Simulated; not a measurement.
# Sr_i (8-fold void) (0) in a 54-atom cell of SrCl2 (Fm-3m)

Aim: the structure, spin and electronic states of Sr_i (8-fold void) in SrCl2 (Fm-3m) with charge 0. The model is a cell of 54 host atoms with 1 Sr put in.

Program: an electronic-structure code. Level of theory: plane-wave PAW DFT, PBEsol; relaxation and single points of a defect supercell. Results are calculated unless marked as measured.

## Step 1: The starting structure

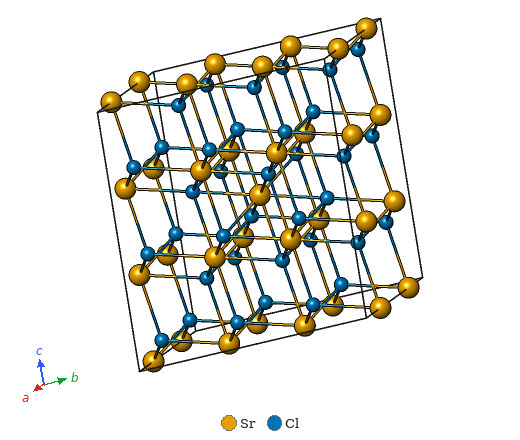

The starting structure, seen slightly off an axis (strontium orange, chlorine blue). Some periodic images of atoms are drawn too.

The cell holds 55 atoms: 19 Sr and 36 Cl. Its edges and angles: a = 9.769 Å, b = 14.653 Å, c = 14.653 Å, α = 60.0°, β = 60.0°, γ = 60.0°. It derives from SrCl2 (space group Fm-3m). Nearest the centre at fractional (0.250, 0.833, 0.167): Sr55 at 0.00 Å, Cl11 at 2.99 Å, Cl24 at 2.99 Å, Cl20 at 2.99 Å, Cl48 at 2.99 Å, Cl21 at 2.99 Å, Cl47 at 2.99 Å, Cl3 at 2.99 Å.

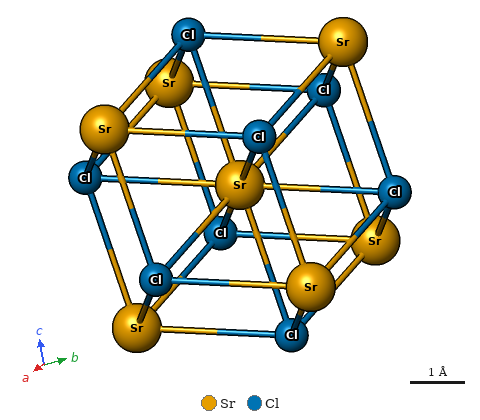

The atoms within 5 Å of the centre.

The host's dielectric constants go in as inputs: 3.02 for the electrons alone, 7.80 with the ions, from a response run on this crystal (DFPT, PBEsol) at that run's own cell.

The cell's shortest repeat is 9.8 Å.

Spin is on, and the cell's moment is fixed at 2 μB.

## Step 2: Relaxation, PBEsol

Random displacements of about 0.05 Å break the site symmetry at the start, so that the relaxation can reach a distorted minimum if there is one. Forces are taken at one point at (¼, ¼, ¼). The moment is locked at 2 μB to get this spin state; other moments, where tried, are runs of their own.

Contents of q0_M2.relax/input.yaml:

```yaml
crystal:
  lattice:
    - [0.0, 6.90765922, 6.90765922]
    - [10.36148883, 0.0, 10.36148883]
    - [10.36148883, 10.36148883, 0.0]
  atoms:
    - { symbol: Sr, position: [0.0, 0.0, 0.0] }
    - { symbol: Cl, position: [0.375, 0.25, 0.25] }
    - { symbol: Cl, position: [0.125, 0.08333333, 0.08333333] }
    - { symbol: Sr, position: [0.0, 0.0, 0.33333333] }
    - { symbol: Cl, position: [0.375, 0.25, 0.58333333] }
    - { symbol: Cl, position: [0.125, 0.08333333, 0.41666667] }
    - { symbol: Sr, position: [0.0, 0.0, 0.66666667] }
    - { symbol: Cl, position: [0.375, 0.25, 0.91666667] }
    - { symbol: Cl, position: [0.125, 0.08333333, 0.75] }
    - { symbol: Sr, position: [0.0, 0.33333333, 0.0] }
    - { symbol: Cl, position: [0.375, 0.58333333, 0.25] }
    - { symbol: Cl, position: [0.125, 0.41666667, 0.08333333] }
    - { symbol: Sr, position: [0.0, 0.33333333, 0.33333333] }
    - { symbol: Cl, position: [0.375, 0.58333333, 0.58333333] }
    - { symbol: Cl, position: [0.125, 0.41666667, 0.41666667] }
    - { symbol: Sr, position: [0.0, 0.33333333, 0.66666667] }
    - { symbol: Cl, position: [0.375, 0.58333333, 0.91666667] }
    - { symbol: Cl, position: [0.125, 0.41666667, 0.75] }
    - { symbol: Sr, position: [0.0, 0.66666667, 0.0] }
    - { symbol: Cl, position: [0.375, 0.91666667, 0.25] }
    - { symbol: Cl, position: [0.125, 0.75, 0.08333333] }
    - { symbol: Sr, position: [0.0, 0.66666667, 0.33333333] }
    - { symbol: Cl, position: [0.375, 0.91666667, 0.58333333] }
    - { symbol: Cl, position: [0.125, 0.75, 0.41666667] }
    - { symbol: Sr, position: [0.0, 0.66666667, 0.66666667] }
    - { symbol: Cl, position: [0.375, 0.91666667, 0.91666667] }
    - { symbol: Cl, position: [0.125, 0.75, 0.75] }
    - { symbol: Sr, position: [0.5, 0.0, 0.0] }
    - { symbol: Cl, position: [0.875, 0.25, 0.25] }
    - { symbol: Cl, position: [0.625, 0.08333333, 0.08333333] }
    - { symbol: Sr, position: [0.5, 0.0, 0.33333333] }
    - { symbol: Cl, position: [0.875, 0.25, 0.58333333] }
    - { symbol: Cl, position: [0.625, 0.08333333, 0.41666667] }
    - { symbol: Sr, position: [0.5, 0.0, 0.66666667] }
    - { symbol: Cl, position: [0.875, 0.25, 0.91666667] }
    - { symbol: Cl, position: [0.625, 0.08333333, 0.75] }
    - { symbol: Sr, position: [0.5, 0.33333333, 0.0] }
    - { symbol: Cl, position: [0.875, 0.58333333, 0.25] }
    - { symbol: Cl, position: [0.625, 0.41666667, 0.08333333] }
    - { symbol: Sr, position: [0.5, 0.33333333, 0.33333333] }
    - { symbol: Cl, position: [0.875, 0.58333333, 0.58333333] }
    - { symbol: Cl, position: [0.625, 0.41666667, 0.41666667] }
    - { symbol: Sr, position: [0.5, 0.33333333, 0.66666667] }
    - { symbol: Cl, position: [0.875, 0.58333333, 0.91666667] }
    - { symbol: Cl, position: [0.625, 0.41666667, 0.75] }
    - { symbol: Sr, position: [0.5, 0.66666667, 0.0] }
    - { symbol: Cl, position: [0.875, 0.91666667, 0.25] }
    - { symbol: Cl, position: [0.625, 0.75, 0.08333333] }
    - { symbol: Sr, position: [0.5, 0.66666667, 0.33333333] }
    - { symbol: Cl, position: [0.875, 0.91666667, 0.58333333] }
    - { symbol: Cl, position: [0.625, 0.75, 0.41666667] }
    - { symbol: Sr, position: [0.5, 0.66666667, 0.66666667] }
    - { symbol: Cl, position: [0.875, 0.91666667, 0.91666667] }
    - { symbol: Cl, position: [0.625, 0.75, 0.75] }
    - { symbol: Sr, position: [0.25, 0.833333, 0.166667] }
  host:
    repeats: [2, 3, 3]
    atoms:
      - { symbol: Sr, position: [0.0, 0.0, 0.0] }
      - { symbol: Cl, position: [0.75, 0.75, 0.75] }
      - { symbol: Cl, position: [0.25, 0.25, 0.25] }
basis:
  ecutwfc: 420
  xc_grid: 2
hamiltonian:
  xc: pbesol
kpoints:
  mp_grid: { grid: [1, 1, 1], shift: [0.25, 0.25, 0.25] }
magnetization:
  spin_polarized: true
  initial_magnetization: 2
  spin_locking: { lock_magnetization: hard }
scf:
  occupations: { method: fixed }
  max_iter: 60
output:
  forces: true
  charged_corrections:
    epsilon: 3.02
    static_epsilon: 7.8
    defect_position: [0.25, 0.833333, 0.166667]
relax:
  f_tol: 0.02
  max_steps: 80
  random_displacement: { amplitude: 0.05, seed: 1980 }
checkpoint:
  write: "../q0_M2.relax.run"
  compress: false
  write_wavefunctions: true
  write_every: 100000
```

Launch:

```bash
$ dft run input.yaml --threads 4 --pin off --max-ram 14131MiB --backend cpu --events-out ev --progress --plain --runs-dir out
```

Numbers of over 12 decimals in the logs are rounded to 6 here.

The program printed:

```text
[... repeated set-up lines and file paths are left out, and long positions are rounded to six places ...]
Engine: dft, aarch64-unknown-linux-gnu
Pseudopotentials: kind: paw
Pseudopotential: Sr, paw, valence charge 10, recommended cutoff 420 eV (normal), Sr.paw
Pseudopotential: Cl, paw, valence charge 7, recommended cutoff 420 eV (normal), Cl.paw
Functional definition: PBEsol
  exchange = pbesol_x
  correlation = pbesol_c
Crystal: 55 atoms, lattice volume = 1483.219 Å³
Basis set: ecut = 420 eV, 29085 PW (Γ), exchange–correlation on 144×200×200 points (8 copies of the dense FFT grid, shifted against one another)
Bands: 277, of which v1, the nominal top of the filled ones, is band 221 counted from 1 (220 counted from 0)
Symmetry: 1 space group operations
k-points: 1
Non-local potential: Sr, projectors of the file, l = 0: 3, l = 1: 2, l = 2: 2
Non-local potential: Cl, projectors of the file, l = 0: 2, l = 1: 2, l = 2: 2
PAW form: soft (Blöchl's): semilocal exchange-correlation on the pseudo side does not see the compensation charge
PAW frozen core: Sr, regenerated for the run's functional, and the local potential with it (the file was generated under x = pbe(κ = 0.804, μ = 0.219515), c = pbe(β = 0.066725))
PAW frozen core: Cl, regenerated for the run's functional, and the local potential with it (the file was generated under x = pbe(κ = 0.804, μ = 0.219515), c = pbe(β = 0.066725))
PAW one-centre angular grid: Sr, 110 points (default); XC on 64 Gauss nodes
PAW one-centre angular grid: Cl, 110 points (default); XC on 64 Gauss nodes
Initial density: superposition of atomic densities (chi_scale 0.1, normalization cell, long waves kept (reshape's long-wave potential 0.40 eV rms))
Starting moments: Σ|m| = 2 μB on 55 of 55 sites
Initial wavefunctions: pseudopotential atomic-orbital guess
Functional: x = pbesol(κ = 0.804, μ = 0.123457), c = pbesol(β = 0.046)
SCF iter   1: F=—  HF=-104705.947880 eV  |F-HF|=—  |Δ(HF+E_count)|=         —  Δρ=2.60e-2 (↑2.60e-2 ↓2.40e-2)  dr2=1.01e2  dr2_m=2.06e-1  M=2.000 μB ∫|m|=2.038 μB  β_m=0.30  ethr=3.10e-3  ⟨swp⟩=9.0  Hψ=2714  notcnv=0  defer=102
preconditioner: auto → Resta (q_TF=auto, 2.230 Å⁻¹)  ε∞=4.0  [insulator: Δε(μ)=0.377 eV  Ē_g=9.545 eV  n_scr=280 (ndim 8)  ℏωp=16.4 eV  f_vac=0.011  ε∞_Penn≈4.0]
spin=Collinear: Resta preconditioning applied to the charge; magnetization (m = ρ↑ − ρ↓) channel mixes plain (no charge-response kernel on spin).
SCF iter   2: F=—  HF=-104686.137414 eV  |F-HF|=—  |Δ(HF+E_count)|=    1.98e1  Δρ=1.53e-2 (↑1.53e-2 ↓1.41e-2)  dr2=3.43e1  dr2_m=9.04e-2  M=2.000 μB ∫|m|=2.049 μB  β_m=0.50  ethr=3.10e-3  ⟨swp⟩=5.5  Hψ=1046  notcnv=0  defer=106
SCF iter   3: F=—  HF=-104674.685230 eV  |F-HF|=—  |Δ(HF+E_count)|=    1.15e1  Δρ=4.35e-3 (↑4.27e-3 ↓4.35e-3)  dr2=2.71e0  dr2_m=3.72e-3  M=2.000 μB ∫|m|=2.208 μB  β_m=0.69  ethr=3.10e-3  ⟨swp⟩=5.0  Hψ=1470  notcnv=0  defer=108
SCF iter   4: F=—  HF=-104673.962964 eV  |F-HF|=—  |Δ(HF+E_count)|=   7.22e-1  Δρ=1.72e-3 (↑1.72e-3 ↓1.65e-3)  dr2=2.66e-1  dr2_m=2.88e-3  M=2.000 μB ∫|m|=2.145 μB  β_m=0.77  ethr=6.13e-4  ⟨swp⟩=5.5  Hψ=1032  notcnv=0  defer=106
SCF iter   5: F=—  HF=-104674.011520 eV  |F-HF|=—  |Δ(HF+E_count)|=   4.86e-2  Δρ=5.66e-4 (↑4.84e-4 ↓5.66e-4)  dr2=3.97e-2  dr2_m=1.57e-4  M=2.000 μB ∫|m|=2.145 μB  β_m=0.89  ethr=6.01e-5  ⟨swp⟩=4.0  Hψ=905  notcnv=0  defer=108
SCF iter   6: F=—  HF=-104674.040214 eV  |F-HF|=—  |Δ(HF+E_count)|=   2.87e-2  Δρ=1.93e-4 (↑1.93e-4 ↓1.92e-4)  dr2=3.67e-3  dr2_m=6.06e-5  M=2.000 μB ∫|m|=2.154 μB  β_m=0.94  ethr=8.97e-6  ⟨swp⟩=5.5  Hψ=878  notcnv=0  defer=108
SCF iter   7: F=—  HF=-104674.050063 eV  |F-HF|=—  |Δ(HF+E_count)|=   9.85e-3  Δρ=5.38e-5 (↑5.38e-5 ↓4.87e-5)  dr2=3.74e-4  dr2_m=1.95e-6  M=2.000 μB ∫|m|=2.158 μB  β_m=0.97  ethr=8.30e-7  ⟨swp⟩=3.5  Hψ=917  notcnv=0  defer=108
SCF iter   8: F=—  HF=-104674.050957 eV  |F-HF|=—  |Δ(HF+E_count)|=   8.94e-4  Δρ=2.09e-5 (↑1.47e-5 ↓2.09e-5)  dr2=5.63e-5  dr2_m=5.33e-7  M=2.000 μB ∫|m|=2.158 μB  β_m=0.99  ethr=8.45e-8  ⟨swp⟩=2.5  Hψ=806  notcnv=0  defer=108
SCF iter   9: F=—  HF=-104674.051012 eV  |F-HF|=—  |Δ(HF+E_count)|=   5.53e-5  Δρ=6.75e-6 (↑4.86e-6 ↓6.75e-6)  dr2=3.32e-6  dr2_m=2.13e-7  M=2.000 μB ∫|m|=2.158 μB  β_m=0.99  ethr=2.26e-9  ⟨swp⟩=6.0  Hψ=1647  notcnv=0
SCF iter  10: F=-104674.051015 eV  HF=-104674.051015 eV  |F-HF|=7.33e-8  |Δ(HF+E_count)|=   3.13e-6  Δρ=1.34e-6 (↑1.19e-6 ↓1.34e-6)  dr2=1.12e-7  dr2_m=4.15e-9  M=2.000 μB ∫|m|=2.157 μB  ethr=7.52e-10  ⟨swp⟩=5.0  Hψ=1345  notcnv=0
SCF 1 converged in 10 iterations: F = -104674.051015 eV  dr2 = 1.12e-7
  greatest PAW one-centre occupation: 0.986 electrons in one spin orbital (limit 2), on the Sr atom at site 6 (counted from 0), in its partial waves of l = 0
relax step   1: F+E_penalty+E_count = -104674.05101531 eV  Δ(F+E_penalty+E_count) = +0.000e0 eV  max|allowed force component| = 1.012e0 eV/Å  Δτ_max = 0.0000 Å  (10 SCF iters, dr2 threshold 1.00e-5 eV, accepted)
[... the SCF cycles and remarks between the steps are left out from here to the last step ...]
relax step   2: F+E_penalty+E_count = -104674.60213797 eV  Δ(F+E_penalty+E_count) = -5.511e-1 eV  max|allowed force component| = 3.174e-1 eV/Å  Δτ_max = 0.1950 Å  (6 SCF iters, dr2 threshold 6.40e-5 eV, accepted)
relax step   3: F+E_penalty+E_count = -104674.67507891 eV  Δ(F+E_penalty+E_count) = -7.294e-2 eV  max|allowed force component| = 3.611e-2 eV/Å  Δτ_max = 0.0482 Å  (6 SCF iters, dr2 threshold 6.30e-6 eV, accepted)
SCF iter   1: F=—  HF=-104674.676746 eV  |F-HF|=—  |Δ(HF+E_count)|=         —  Δρ=1.67e-4 (↑1.67e-4 ↓1.60e-4)  dr2=3.54e-3  dr2_m=2.05e-5  M=2.000 μB ∫|m|=2.151 μB  β_m=0.30  ethr=5.83e-6  ⟨swp⟩=6.0  Hψ=1080  notcnv=0  defer=108
SCF iter   2: F=—  HF=-104674.676223 eV  |F-HF|=—  |Δ(HF+E_count)|=   5.23e-4  Δρ=1.04e-4 (↑1.04e-4 ↓1.02e-4)  dr2=1.21e-3  dr2_m=7.64e-6  M=2.000 μB ∫|m|=2.151 μB  β_m=0.51  ethr=8.01e-7  ⟨swp⟩=2.0  Hψ=743  notcnv=0  defer=108
SCF iter   3: F=—  HF=-104674.675868 eV  |F-HF|=—  |Δ(HF+E_count)|=   3.55e-4  Δρ=2.71e-5 (↑2.71e-5 ↓2.57e-5)  dr2=2.90e-5  dr2_m=3.41e-7  M=2.000 μB ∫|m|=2.151 μB  β_m=0.59  ethr=2.73e-7  ⟨swp⟩=3.0  Hψ=1066  notcnv=0  defer=108
SCF iter   4: F=—  HF=-104674.676174 eV  |F-HF|=—  |Δ(HF+E_count)|=   3.05e-4  Δρ=8.63e-6 (↑8.63e-6 ↓8.18e-6)  dr2=3.50e-6  dr2_m=4.92e-8  M=2.000 μB ∫|m|=2.151 μB  β_m=0.67  ethr=6.57e-9  ⟨swp⟩=2.5  Hψ=848  notcnv=0  defer=105
SCF iter   5: F=—  HF=-104674.676175 eV  |F-HF|=—  |Δ(HF+E_count)|=   8.57e-7  Δρ=1.81e-6 (↑1.81e-6 ↓1.81e-6)  dr2=2.28e-7  dr2_m=3.61e-9  M=2.000 μB ∫|m|=2.151 μB  β_m=0.76  ethr=7.91e-10  ⟨swp⟩=2.5  Hψ=811  notcnv=0  defer=105
SCF iter   6: F=-104674.676175 eV  HF=-104674.676175 eV  |F-HF|=4.36e-8  |Δ(HF+E_count)|=   2.34e-7  Δρ=6.36e-7 (↑6.36e-7 ↓5.76e-7)  dr2=3.63e-8  dr2_m=3.50e-10  M=2.000 μB ∫|m|=2.151 μB  ethr=2.26e-11  ⟨swp⟩=5.0  Hψ=1652  notcnv=0
SCF 4 converged in 6 iterations: F = -104674.676175 eV  dr2 = 3.63e-8
relax step   4: F+E_penalty+E_count = -104674.67617480 eV  Δ(F+E_penalty+E_count) = -1.096e-3 eV  max|allowed force component| = 1.354e-2 eV/Å  Δτ_max = 0.0102 Å  (6 SCF iters, accepted)
NSCF: frozen V_eff on 1 k-points
the band table was solved once a step of the walk had ended and its energy, with any forces and stress, was formed, with the checks that follow a solve (2844 applications of the Hamiltonian). They found nothing against the state; [...]
SCF converged after 6 iterations
Stability checked in part: among states of this total moment the steps that led to this state did not find it unstable. No probe was made; neither looks for a lower state of another moment (fixed_total_moment; see scf.lower_state_search)
Magnetization: 2.0000 μB (222.0000 up, 220.0000 down)
Absolute magnetization: 2.1474 μB (∫|ρ↑−ρ↓|, with the PAW one-centre terms)
Spin contamination: 0.0033 ħ² per cell (⟨S²⟩ above its minimum at these occupations)
Per-site moments (μB) at R_I (Å): [(0.055395, 1.210930), (0.0004074, 1.228591), (0.0077607, 1.214389), [... 52 left out ...]
Free energy (F): -104674.676175 eV
Harris-Foulkes:  -104674.676175 eV  (|F-HF|=4.36e-8)
Internal energy: -104674.676175 eV  (E = F + TS)
E sigma→0 (E₀):  -104674.676175 eV
Fermi energy:    8.420681 (↑ 8.420681, ↓ 3.430935) eV
--- Per-component energies (eV) ---
  E_band       = -2547.523857
  E_kinetic    = 10483.942115
  E_local      = -21581.064653  (includes V_loc(G=0)·N_el)
  E_nonlocal   = 4901.093116
  E_hartree    = 5908.003480
  E_xc         = -7101.289973
  E_vxc        = -7471.492530  (∫ρ·V_xc dr)
  E_paw        = -73352.125424  (= ΣΔE_a)
  E_vpaw       = -696.007267  (= ΣTr[D̂ρ^β])
  E_aug_tail   = 0.003362  (compensation charges beyond the density's cutoff)
  E_ewald      = -23938.614354
  E_core_change = 5.376157  (= ΣΔE_core)
  E_smearing   = -0.000000  (= −TS)
  E_closure    = -0.000000  (closes the sum)
  Σ components = -104674.676175   (vs F -104674.676175, Δ=0.00e0)
--- Forces (eV/Å), atoms counted from 1 ---
  atom   1  Sr    -0.00003115    -0.00035623     0.00084430
  atom   2  Cl    -0.00092483    -0.00018064     0.00057427
  atom   3  Cl    -0.00014734    -0.00069173     0.00016120
  [... 7 atoms left out ...]
  atom  11  Cl    -0.00147796    -0.00124961     0.00035013
  [... 8 atoms left out ...]
  atom  20  Cl    -0.00015695    -0.00047933    -0.00058404
  atom  21  Cl     0.00156900     0.00167527     0.00171545
  [... 2 atoms left out ...]
  atom  24  Cl     0.00112373     0.00050242    -0.00018462
  [... 1 atom left out ...]
  atom  26  Cl    -0.00013528     0.00003334    -0.00057599
  [... 20 atoms left out ...]
  atom  47  Cl    -0.00064062     0.00008620     0.00137623
  atom  48  Cl    -0.00013124    -0.00097693     0.00002801
  atom  49  Sr    -0.00021160     0.00134432    -0.00078300
  [... 5 atoms left out ...]
  atom  55  Sr     0.00002667     0.00035190    -0.00190700
  max |Σ_I F_I| component: 4.69e-5 eV/Å
--- Band table (eV) ---
  k-point 0 ↑: bands = ["-29.1190", "-29.1189", "-29.0856", "-29.0850", [... 269 left out ...] "10.9325", "11.0043", "11.0064", "11.0247"]
  k-point 0 ↓: bands = ["-29.1116", "-29.1114", "-29.0813", "-29.0807", [... 269 left out ...] "10.9694", "11.0390", "11.0399", "11.0613"]
--- Relaxed structure (4 steps of the walk, 4 accepted, 0 SCFs on fresh bases) ---
  F+E_penalty+E_count = -104674.67617480 eV   max|allowed force component| = 1.354e-2 eV/Å
  atoms:
    - { symbol: Sr, position: [-0.009467, 0.007009, -0.007117] }
    - { symbol: Cl, position: [0.375773, 0.249868, 0.249610] }
    - { symbol: Cl, position: [0.127035, 0.079047, 0.084839] }
    [... 7 atoms left out ...]
    - { symbol: Cl, position: [0.373652, 0.586896, 0.248508] }
    [... 8 atoms left out ...]
    - { symbol: Cl, position: [0.373089, 0.915077, 0.248786] }
    - { symbol: Cl, position: [0.127571, 0.750840, 0.084518] }
    [... 2 atoms left out ...]
    - { symbol: Cl, position: [0.127058, 0.751143, 0.412710] }
    [... 1 atom left out ...]
    - { symbol: Cl, position: [0.373644, 0.914805, 0.920552] }
    [... 20 atoms left out ...]
    - { symbol: Cl, position: [0.881251, 0.915190, 0.248911] }
    - { symbol: Cl, position: [0.619415, 0.750739, 0.084423] }
    - { symbol: Sr, position: [0.510093, 0.658952, 0.340442] }
    [... 5 atoms left out ...]
    - { symbol: Sr, position: [0.250356, 0.832986, 0.166624] }
```

Elapsed: 2.2 min, on 4 threads of Arm Neoverse V2, shared host; peak memory 4.2 GiB.

The steps of the relaxation:

```tsv
step	energy less that of the first step (eV)	largest force component (eV/Å)
1	0.0000	1.0119
2	-0.5511	0.3174
3	-0.6241	0.0361
4	-0.6252	0.0135
```

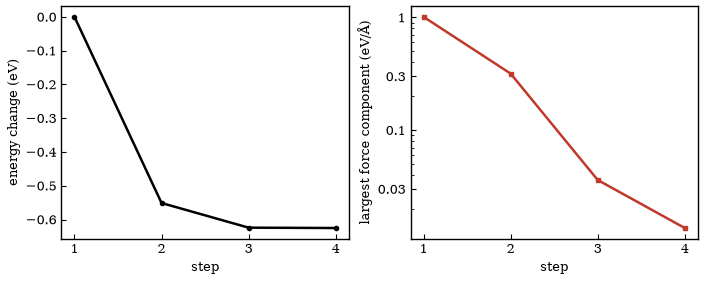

Energy and largest force along the relaxation.

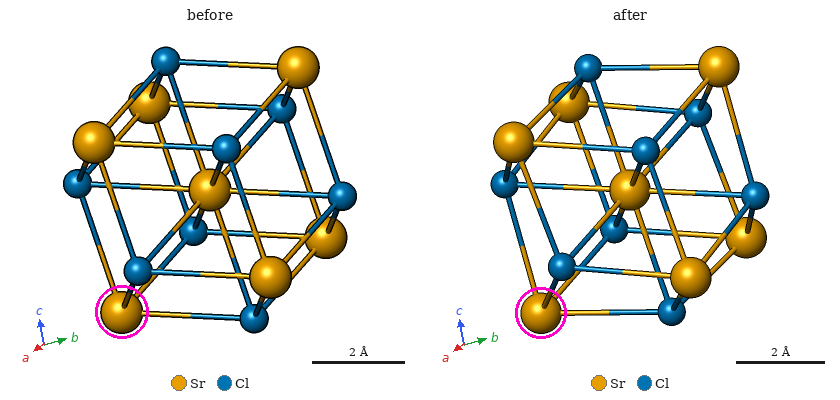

Before and after: the atoms that start within 5 Å of the centre. Sr46, which moves most, is ringed if it is among them.

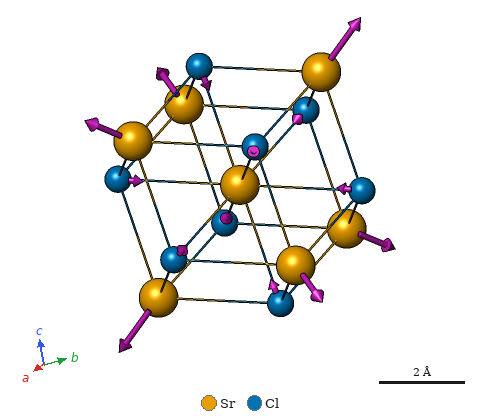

Displacements in the relaxation from the typed sites near the centre, exaggerated, the mean shift taken out; the longest in the cell stands for 0.16 Å.

The atoms that moved most (Å, from the sites as typed, ahead of the random displacement, the mean shift of all atoms taken out):

```tsv
atom	dx	dy	dz	length
Sr46	-0.163	0.002	0.002	0.163
Sr4	0.162	-0.001	-0.002	0.162
Sr1	0.003	-0.141	0.009	0.142
Sr49	-0.002	0.141	-0.009	0.141
Sr28	-0.002	-0.009	0.141	0.141
Sr22	0.002	0.009	-0.141	0.141
Cl48	0.023	-0.029	-0.030	0.048
Cl47	-0.023	0.030	0.029	0.047
```

The largest force component ends at 0.0135 eV/Å, within the tolerance of 0.02 eV/Å. The energy fell by 0.63 eV, counted from the randomly displaced start.

Neighbours of Sr55 at the end:

```tsv
atom	distance (Å)
Cl48	2.944
Cl3	2.944
Cl47	2.944
Cl26	2.944
Cl20	2.944
Cl24	2.944
Cl11	2.944
Cl21	2.945
```

[end of part 1 of 2]

[Logs are printed without paths, hosts, clocks, repeated set-up lines and the standing remarks that a program may print on its own settings, such as how far it seeks lower states.]

[Hosts, paths, dates, database ids (printed as entryN), source tags and the programs' standing remarks are cut or masked in the printed files.]

[A defect's name tells the site on which it was built; relaxed atoms can leave that site.]

[For some hosts the program warned that the k-mesh of the response run may be too coarse for force constants and the static dielectric constant; such warnings are not shown here.]
